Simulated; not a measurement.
# NH₂O (doublet): wave-function methods side by side at distance N1–O2 = 2.208 Å, cc-pVDZ

How much of the correlation energy of NH₂O (doublet) does each wave-function method recover here?

Method: cc-pVDZ, core rule «outside noble gas», up to 2 orbitals frozen; program: unnamed code, Gaussian basis.

The runs, in order: UHF; CCSD(T) on ROHF; CCSD(T) on UHF; BCCD(T) on ROHF; CISD; CCSDT(Q) on ROHF; CCSDT(Q) on UHF; CASSCF and MRCISD+Q, 3 electrons in 3 orbitals; CASSCF and NEVPT2, 3 electrons in 3 orbitals; CASSCF and MRCISD+Q, 13 electrons in 10 orbitals; CASSCF and NEVPT2, 13 electrons in 10 orbitals.

32 further runs of the same task are left out: 3 for a known fault of the program, 1 for a mislabelled method, 22 that didn't finish, 6 set aside as unsound or not needed.

### Step 1. The geometry

The geometry derives from a PBE0/def2-TZVP stationary point (not a proven minimum). One bond is set to the value named and the two fragments are kept rigid.

4 atoms, charge 0, spin multiplicity 2.

Atoms are counted from 1 here; the program's logs count them from 0.

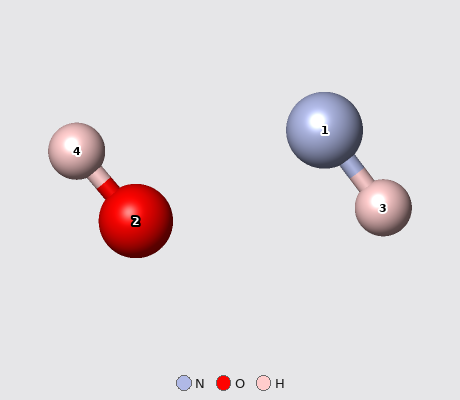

The structure; nitrogen light blue, oxygen red, hydrogen pink; atoms are numbered from 1 in the order of the file.

In the tables R marks a restricted open-shell determinant and U an unrestricted one; 'valence' is the active space of 13 electrons in 10 orbitals; 'pair' is the active space of 3 electrons in 3 orbitals; energies count from the table's Hartree-Fock row.

### Step 2. UHF

in.yaml

```yaml
crystal:
  periodic: [false, false, false]
  atoms:
    - {symbol: N, position_ang: [0.000000, -0.285711, 1.138645]}
    - {symbol: O, position_ang: [0.000000, 0.247533, -1.003997]}
    - {symbol: H, position_ang: [0.000000, 0.642524, 1.575633]}
    - {symbol: H, position_ang: [0.000000, -0.601365, -1.461832]}
basis:
  gaussian: {orbitals: cc-pVDZ}
magnetization: {spin_polarized: true, initial_magnetization: 1}
hamiltonian: {xc: hf}
output: {orbitals: {seedname: orbitals}}
```

The run is started by

```sh
> dft run in.yaml --threads 1 --pin off --events-out ev --progress --plain --max-ram 2393MiB
```

What it wrote:

```text
Functional definition: HF
  name "HF"
  cite "Fock, Z. Phys. 61, 126 (1930) doi:10.1007/BF01340294"
  parent pbe
  exchange = exact_x
  correlation = 0
356 factors; integrals over basis functions are off by at most 1.5e-3 eV
mean field evaluation 1: about -3539.4219 eV, gradient 3.0e1 eV
mean field evaluation 2: about -3539.4569 eV, gradient 3.0e1 eV
mean field evaluation 4: about -3543.7080 eV, gradient 3.3e0 eV
mean field evaluation 8: about -3543.9172 eV, gradient 8.5e-1 eV
mean field evaluation 16: about -3547.2788 eV, gradient 1.2e-1 eV
mean field evaluation 32: about -3547.2845 eV, gradient 1.9e-1 eV
mean field evaluation 64: about -3545.9448 eV, gradient 6.0e-1 eV
mean field evaluation 96: about -3539.7817 eV, gradient 2.4e1 eV
mean field evaluation 128: about -3542.1377 eV, gradient 5.5e0 eV
mean field evaluation 160: about -3545.9416 eV, gradient 3.5e-1 eV
mean field evaluation 192: about -3543.9241 eV, gradient 3.2e-2 eV
mean field evaluation 224: about -3544.6110 eV, gradient 1.6e-1 eV
mean field evaluation 256: about -3545.9694 eV, gradient 6.5e-1 eV
mean field -3547.28496317 eV, -130.3603179603 hartree, gradient 1.9e-5 eV, S^2 1.695098; 9 other end points of the search recorded, 0 dependent functions left out
reference -3547.28496317 eV, -130.3603179603 hartree; 9, 8 occupied and 29, 30 virtual orbitals, 356 factors
Total energy: -3547.28496317 eV, -130.3603179603 hartree
```

Run time: 0.6 s. Hardware: 1 thread of Intel Xeon 6975P-C, shared host.

From the report: ⟨S²⟩ of the determinant 1.695 (pure doublet: 0.75). The determinant is far from a pure spin state, so its energy mixes those of several spin states (harmless only where they are near-degenerate, as at dissociation).

### Step 3. CCSD(T) on ROHF

Edit in.yaml of step 2 so:

```diff
@@ -9,4 +9,4 @@
   gaussian: {orbitals: cc-pVDZ}
-magnetization: {spin_polarized: true, initial_magnetization: 1}
-hamiltonian: {xc: hf}
-output: {orbitals: {seedname: orbitals}}
+magnetization: {spin_polarized: false, initial_magnetization: 1}
+correlation: {method: ccsd_t, electrons: outside_noble_gas}
+output: {forces: true}
```

Launched as before.

What it wrote, shortened:

```text
Functional definition: HF
  name "HF"
  cite "Fock, Z. Phys. 61, 126 (1930) doi:10.1007/BF01340294"
  parent pbe
[...]
356 factors; integrals over basis functions are off by at most 1.5e-3 eV
[...]
mean field -3544.48766258 eV, -130.2575190597 hartree, gradient 4.6e-6 eV, S^2 0.750000; 17 other end points of the search recorded, 0 dependent functions left out
[...]
determinant -3544.48766258 eV, -130.2575190597 hartree, with singles and doubles -3553.26534677 eV, -130.5800930041 hartree
determinant -3544.26529156 eV, -130.2493470757 hartree, with singles and doubles -3552.97465096 eV, -130.5694101299 hartree
determinant -3543.88131443 eV, -130.2352361762 hartree, with singles and doubles -3552.72254610 eV, -130.5601454473 hartree
determinant -3543.81456243 eV, -130.2327830854 hartree, with singles and doubles -3554.88538440 eV, -130.6396282889 hartree
[...]
reference -3543.81456243 eV, -130.2327830854 hartree; 7, 6 occupied and 29, 30 virtual orbitals, 356 factors
second order -10.06429006 eV of doubles, -0.08434255 eV of singles
cycle   1  -11.25720295 eV  change    1.1e-6 eV  update   2.4e-6
[...]
cycle   5  -11.25720453 eV  change    2.0e-6 eV  update   4.7e-7
perturbative correction -0.52603611 eV, -0.0193314706 hartree
WARN: these amplitudes may be one of several solutions (largest doubles amplitude 0.32, level shift 4.34 eV)
[...]
Total energy: -3555.59780307 eV, -130.6658091920 hartree
Atom 0 at     0.000000    -0.285711     1.138645 Å, force     0.000000    -1.373772    -1.604702 eV/Å
Atom 1 at     0.000000     0.247533    -1.003997 Å, force     0.000000     1.049061     1.456472 eV/Å
Atom 2 at     0.000000     0.642524     1.575633 Å, force     0.000000     1.245463    -0.031337 eV/Å
Atom 3 at     0.000000    -0.601365    -1.461832 Å, force    -0.000000    -0.920752     0.179567 eV/Å
Dipole moment:    -0.000000    -0.019797     0.059282 e Å
```

Run time: 7 s. Hardware: 1 thread of Intel Xeon 6975P-C, shared host.

From the report: correlation -11.7832 eV; T1 0.092; largest double amplitude 0.32. The report flags that the cluster equations may have other roots.

### Step 4. CCSD(T) on UHF

Edit in.yaml of step 3 so:

```diff
@@ -9,3 +9,3 @@
   gaussian: {orbitals: cc-pVDZ}
-magnetization: {spin_polarized: false, initial_magnetization: 1}
+magnetization: {spin_polarized: true, initial_magnetization: 1}
 correlation: {method: ccsd_t, electrons: outside_noble_gas}
```

Same command.

What it wrote, shortened:

```text
Functional definition: HF
  name "HF"
  cite "Fock, Z. Phys. 61, 126 (1930) doi:10.1007/BF01340294"
  parent pbe
[...]
356 factors; integrals over basis functions are off by at most 1.5e-3 eV
[...]
mean field -3547.28496317 eV, -130.3603179603 hartree, gradient 3.1e-6 eV, S^2 1.695098; 20 other end points of the search recorded, 0 dependent functions left out
determinant -3547.28496317 eV, -130.3603179603 hartree, with singles and doubles -3555.31505699 eV, -130.6554184654 hartree
determinant -3546.78701961 eV, -130.3420188720 hartree, with singles and doubles -3554.69922986 eV, -130.6327872356 hartree
determinant -3546.45645231 eV, -130.3298707479 hartree, with singles and doubles -3554.75702283 eV, -130.6349110882 hartree
determinant -3545.95926520 eV, -130.3115994585 hartree, with singles and doubles -3554.11583367 eV, -130.6113478212 hartree
[...]
2 core orbitals not correlated: weight in the atoms' cores, before any rotation towards them, 1.000 or more for the frozen orbitals, at most 0.000 for the correlated occupied ones
reference -3547.28496317 eV, -130.3603179603 hartree; 7, 6 occupied and 29, 30 virtual orbitals, 356 factors
second order -7.04333438 eV of doubles, -0.00000000 eV of singles
cycle   1  -8.03219271 eV  change   -2.1e-3 eV  update   5.3e-3
[...]
cycle  19  -8.06046920 eV  change   -5.5e-7 eV  update   2.2e-7
perturbative correction -0.15455341 eV, -0.0056797332 hartree
[...]
Total energy: -3555.49998578 eV, -130.6622144731 hartree
Atom 0 at     0.000000    -0.285711     1.138645 Å, force     0.000000    -1.308148    -1.247527 eV/Å
Atom 1 at     0.000000     0.247533    -1.003997 Å, force    -0.000000     1.015511     1.086549 eV/Å
Atom 2 at     0.000000     0.642524     1.575633 Å, force    -0.000000     1.165389     0.059791 eV/Å
Atom 3 at     0.000000    -0.601365    -1.461832 Å, force    -0.000000    -0.872752     0.101187 eV/Å
Dipole moment:    -0.000000    -0.017270     0.032458 e Å
```

Wall time 6 s (1 thread of Intel Xeon 6975P-C, shared host).

From the report: ⟨S²⟩ of the determinant 1.695 (pure doublet: 0.75); correlation -8.2150 eV; T1 0.027; largest double amplitude 0.09. The determinant is far from a pure spin state, so its energy mixes those of several spin states (harmless only where they are near-degenerate, as at dissociation).

### Step 5. BCCD(T) on ROHF

Edit in.yaml of step 4 so:

```diff
@@ -9,4 +9,3 @@
   gaussian: {orbitals: cc-pVDZ}
-magnetization: {spin_polarized: true, initial_magnetization: 1}
-correlation: {method: ccsd_t, electrons: outside_noble_gas}
-output: {forces: true}
+magnetization: {spin_polarized: false, initial_magnetization: 1}
+correlation: {method: bccd_t, electrons: outside_noble_gas}
```

The command is unchanged.

What it wrote, shortened:

```text
Functional definition: HF
  name "HF"
  cite "Fock, Z. Phys. 61, 126 (1930) doi:10.1007/BF01340294"
  parent pbe
[...]
356 factors; integrals over basis functions are off by at most 1.5e-3 eV
[...]
mean field -3544.48766258 eV, -130.2575190597 hartree, gradient 4.6e-6 eV, S^2 0.750000; 17 other end points of the search recorded, 0 dependent functions left out
[...]
determinant -3544.48766258 eV, -130.2575190597 hartree, with singles and doubles -3553.26534677 eV, -130.5800930041 hartree
determinant -3544.26529156 eV, -130.2493470757 hartree, with singles and doubles -3552.97465096 eV, -130.5694101299 hartree
determinant -3543.88131443 eV, -130.2352361762 hartree, with singles and doubles -3552.72254610 eV, -130.5601454473 hartree
determinant -3543.81456243 eV, -130.2327830854 hartree, with singles and doubles -3554.88538440 eV, -130.6396282889 hartree
[...]
determinant -3543.09606794 eV, -130.2063789001 hartree, with singles and doubles -3554.89395930 eV, -130.6399434107 hartree
determinant -3543.09606794 eV, -130.2063789001 hartree, with singles and doubles -3555.07554669 eV, -130.6466166242 hartree
unrestricted determinant -3547.28496317 eV, -130.3603179603 hartree, S^2 1.6951
2 core orbitals not correlated: weight in the atoms' cores, before any rotation towards them, 1.000 or more for the frozen orbitals, at most 0.000 for the correlated occupied ones
reference -3543.81456243 eV, -130.2327830854 hartree; 7, 6 occupied and 29, 30 virtual orbitals, 356 factors
second order -10.06429006 eV of doubles, -0.08434255 eV of singles
cycle   1  -11.33246828 eV  change   -7.5e-2 eV  update   6.6e-2
[...]
cycle  22  -11.50950776 eV  change    5.8e-6 eV  update   3.5e-6
perturbative correction -0.18482436 eV, -0.0067921700 hartree
WARN: these amplitudes may be one of several solutions (largest doubles amplitude 0.11, level shift 4.34 eV)
Total energy: -3555.50889454 eV, -130.6625418640 hartree
```

Run time: 6 s. Hardware: 1 thread of Intel Xeon 6975P-C, shared host.

From the report: correlation -11.6943 eV; largest double amplitude 0.11. The report flags that the cluster equations may have other roots.

### Step 6. CISD

Edit in.yaml of step 5 so:

```diff
@@ -10,2 +10,2 @@
 magnetization: {spin_polarized: false, initial_magnetization: 1}
-correlation: {method: bccd_t, electrons: outside_noble_gas}
+correlation: {active_space: {ras: {orbitals: [6, 1, 29], electrons: 13, max_holes: 2, max_particles: 2}, fixed_orbitals: true}}
```

Same command.

What it wrote, shortened:

```text
Functional definition: HF
  name "HF"
  cite "Fock, Z. Phys. 61, 126 (1930) doi:10.1007/BF01340294"
  parent pbe
[...]
356 factors; integrals over basis functions are off by at most 1.5e-3 eV
[...]
mean field -3544.48766258 eV, -130.2575190597 hartree, gradient 4.6e-6 eV, S^2 0.750000; 16 other end points of the search recorded, 0 dependent functions left out
reference -3544.48766258 eV, -130.2575190597 hartree; 9, 8 occupied and 29, 30 virtual orbitals, 356 factors
state -3552.57904434 eV, -130.5548718548 hartree
Total energy: -3552.57904434 eV, -130.5548718548 hartree
```

It took 3.2 s on 1 thread of Intel Xeon 6975P-C, shared host.

From the report: 41,743 determinants.

### Step 7. CCSDT(Q) on ROHF

Edit in.yaml of step 6 so:

```diff
@@ -10,2 +10,2 @@
 magnetization: {spin_polarized: false, initial_magnetization: 1}
-correlation: {active_space: {ras: {orbitals: [6, 1, 29], electrons: 13, max_holes: 2, max_particles: 2}, fixed_orbitals: true}}
+correlation: {method: ccsdt_q, electrons: outside_noble_gas}
```

Same command.

What it wrote, shortened:

```text
Functional definition: HF
  name "HF"
  cite "Fock, Z. Phys. 61, 126 (1930) doi:10.1007/BF01340294"
  parent pbe
[...]
653 factors; integrals over basis functions are off by at most 1.6e-7 eV
[...]
mean field -3544.48770378 eV, -130.2575205739 hartree, gradient 4.6e-6 eV, S^2 0.750000; 17 other end points of the search recorded, 0 dependent functions left out
[...]
determinant -3544.48770378 eV, -130.2575205739 hartree, with singles and doubles -3553.26538864 eV, -130.5800945426 hartree
determinant -3544.26533517 eV, -130.2493486781 hartree, with singles and doubles -3552.97469290 eV, -130.5694116713 hartree
determinant -3543.88136197 eV, -130.2352379232 hartree, with singles and doubles -3552.72259328 eV, -130.5601471810 hartree
determinant -3543.81458829 eV, -130.2327840358 hartree, with singles and doubles -3554.88541548 eV, -130.6396294310 hartree
[...]
determinant -3543.09609380 eV, -130.2063798504 hartree, with singles and doubles -3554.89399191 eV, -130.6399446089 hartree
determinant -3543.09609380 eV, -130.2063798504 hartree, with singles and doubles -3555.07558284 eV, -130.6466179528 hartree
unrestricted determinant -3547.28500269 eV, -130.3603194129 hartree, S^2 1.6951
2 core orbitals not correlated: weight in the atoms' cores, before any rotation towards them, 1.000 or more for the frozen orbitals, at most 0.000 for the correlated occupied ones
reference -3543.81458829 eV, -130.2327840358 hartree; 7, 6 occupied and 29, 30 virtual orbitals, 653 factors
second order -10.06432808 eV of doubles, -0.08434247 eV of singles
cycle   1  -11.25720933 eV  change    4.8e-6 eV  update   5.7e-2
[...]
cycle  37  -11.82478186 eV  change   -1.8e-7 eV  update   2.3e-7
perturbative correction -0.08418220 eV, -0.0030936387 hartree
WARN: these amplitudes may be one of several solutions (largest doubles amplitude 0.45, level shift 4.34 eV)
Total energy: -3555.72355234 eV, -130.6704303926 hartree
```

It took 56 s on 1 thread of Intel Xeon 6975P-C, shared host; peak memory 0.82 GiB.

From the report: correlation -11.9090 eV; T1 0.058; largest double amplitude 0.45. The report flags that the cluster equations may have other roots.

### Step 8. CCSDT(Q) on UHF

Edit in.yaml of step 7 so:

```diff
@@ -9,3 +9,3 @@
   gaussian: {orbitals: cc-pVDZ}
-magnetization: {spin_polarized: false, initial_magnetization: 1}
+magnetization: {spin_polarized: true, initial_magnetization: 1}
 correlation: {method: ccsdt_q, electrons: outside_noble_gas}
```

Same command.

What it wrote, shortened:

```text
Functional definition: HF
  name "HF"
  cite "Fock, Z. Phys. 61, 126 (1930) doi:10.1007/BF01340294"
  parent pbe
[...]
653 factors; integrals over basis functions are off by at most 1.6e-7 eV
[...]
mean field -3547.28500269 eV, -130.3603194129 hartree, gradient 3.1e-6 eV, S^2 1.695098; 20 other end points of the search recorded, 0 dependent functions left out
determinant -3547.28500269 eV, -130.3603194129 hartree, with singles and doubles -3555.31509204 eV, -130.6554197535 hartree
determinant -3546.78706418 eV, -130.3420205099 hartree, with singles and doubles -3554.69927209 eV, -130.6327887878 hartree
determinant -3546.45649482 eV, -130.3298723102 hartree, with singles and doubles -3554.75705975 eV, -130.6349124451 hartree
determinant -3545.95931398 eV, -130.3116012512 hartree, with singles and doubles -3554.11587954 eV, -130.6113495070 hartree
[...]
determinant -3544.48959219 eV, -130.2575899715 hartree, with singles and doubles -3552.96043290 eV, -130.5688876259 hartree
determinant -3544.00836082 eV, -130.2399050450 hartree, with singles and doubles -3552.72647175 eV, -130.5602897124 hartree
determinant -3543.92421094 eV, -130.2368125940 hartree, with singles and doubles -3554.84106339 eV, -130.6379995216 hartree
2 core orbitals not correlated: weight in the atoms' cores, before any rotation towards them, 1.000 or more for the frozen orbitals, at most 0.000 for the correlated occupied ones
reference -3547.28500269 eV, -130.3603194129 hartree; 7, 6 occupied and 29, 30 virtual orbitals, 653 factors
second order -7.04335240 eV of doubles, -0.00000000 eV of singles
cycle   1  -7.71517728 eV  change   -6.7e-1 eV  update   6.0e-2
[...]
cycle  56  -8.37563212 eV  change   -4.9e-7 eV  update   1.4e-7
perturbative correction -0.04650091 eV, -0.0017088769 hartree
Total energy: -3555.70713572 eV, -130.6698270929 hartree
```

It took 31 s on 1 thread of Intel Xeon 6975P-C, shared host; peak memory 0.41 GiB.

From the report: ⟨S²⟩ of the determinant 1.695 (pure doublet: 0.75); correlation -8.4221 eV; T1 0.056; largest double amplitude 0.31. The determinant is far from a pure spin state, so its energy mixes those of several spin states (harmless only where they are near-degenerate, as at dissociation).

### Step 9. CASSCF and MRCISD+Q, 3 electrons in 3 orbitals

Edit in.yaml of step 8 so:

```diff
@@ -9,3 +9,3 @@
   gaussian: {orbitals: cc-pVDZ}
-magnetization: {spin_polarized: true, initial_magnetization: 1}
-correlation: {method: ccsdt_q, electrons: outside_noble_gas}
+magnetization: {spin_polarized: false, initial_magnetization: 1}
+correlation: {method: fic_mrcisd_q, electrons: outside_noble_gas, active_space: {window: {electrons: 3, orbitals: 3}}}
```

The command is unchanged.

What it wrote, shortened:

```text
Functional definition: HF
  name "HF"
  cite "Fock, Z. Phys. 61, 126 (1930) doi:10.1007/BF01340294"
  parent pbe
[...]
356 factors; integrals over basis functions are off by at most 1.5e-3 eV
[...]
mean field -3544.48766258 eV, -130.2575190597 hartree, gradient 4.6e-6 eV, S^2 0.750000; 16 other end points of the search recorded, 0 dependent functions left out
reference -3544.48766258 eV, -130.2575190597 hartree; 9, 8 occupied and 29, 30 virtual orbitals, 356 factors
state -3547.27057517 eV, -130.3597892112 hartree
contracted CI cycle   1: correlation 0.00000000 eV, 0.0000000000 hartree, residual 2.93e1 eV
contracted CI cycle   2: correlation -7.58811359 eV, -0.2788580310 hartree, residual 3.32e0 eV
contracted CI cycle   3: correlation -7.71216238 eV, -0.2834167400 hartree, residual 8.02e-1 eV
contracted CI cycle   4: correlation -7.72014961 eV, -0.2837102653 hartree, residual 2.15e-1 eV
contracted CI cycle   5: correlation -7.72079931 eV, -0.2837341414 hartree, residual 7.18e-2 eV
contracted CI cycle   6: correlation -7.72088351 eV, -0.2837372355 hartree, residual 3.40e-2 eV
contracted CI cycle   7: correlation -7.72090552 eV, -0.2837380444 hartree, residual 1.64e-2 eV
contracted CI cycle   8: correlation -7.72090943 eV, -0.2837381882 hartree, residual 6.59e-3 eV
contracted CI cycle   9: correlation -7.72091004 eV, -0.2837382106 hartree, residual 2.36e-3 eV
contracted CI cycle  10: correlation -7.72091014 eV, -0.2837382140 hartree, residual 1.01e-3 eV
state -3547.27057517 eV, -130.3597892112 hartree; corrected -3555.62440652 eV, -130.6667868507 hartree
Total energy: -3555.62440652 eV, -130.6667868507 hartree
```

It took 1.3 s on 1 thread of Intel Xeon 6975P-C, shared host.

From the report: 5 determinants; active occupations 1.46, 1.00, 0.54.

### Step 10. CASSCF and NEVPT2, 3 electrons in 3 orbitals

Edit in.yaml of step 9 so:

```diff
@@ -10,2 +10,2 @@
 magnetization: {spin_polarized: false, initial_magnetization: 1}
-correlation: {method: fic_mrcisd_q, electrons: outside_noble_gas, active_space: {window: {electrons: 3, orbitals: 3}}}
+correlation: {method: sc_nevpt2, electrons: outside_noble_gas, active_space: {window: {electrons: 3, orbitals: 3}}}
```

Launched as before.

What it wrote, shortened:

```text
Functional definition: HF
  name "HF"
  cite "Fock, Z. Phys. 61, 126 (1930) doi:10.1007/BF01340294"
  parent pbe
[...]
356 factors; integrals over basis functions are off by at most 1.5e-3 eV
[...]
mean field -3544.48766258 eV, -130.2575190597 hartree, gradient 4.6e-6 eV, S^2 0.750000; 16 other end points of the search recorded, 0 dependent functions left out
reference -3544.48766258 eV, -130.2575190597 hartree; 9, 8 occupied and 29, 30 virtual orbitals, 356 factors
state -3547.27057517 eV, -130.3597892112 hartree
state -3547.27057517 eV, -130.3597892112 hartree; corrected -3554.67601091 eV, -130.6319339550 hartree
Total energy: -3554.67601091 eV, -130.6319339550 hartree
```

It took 1 s on 1 thread of Intel Xeon 6975P-C, shared host.

From the report: 5 determinants; active occupations 1.46, 1.00, 0.54.

(Part 1 of 2 ends here.)
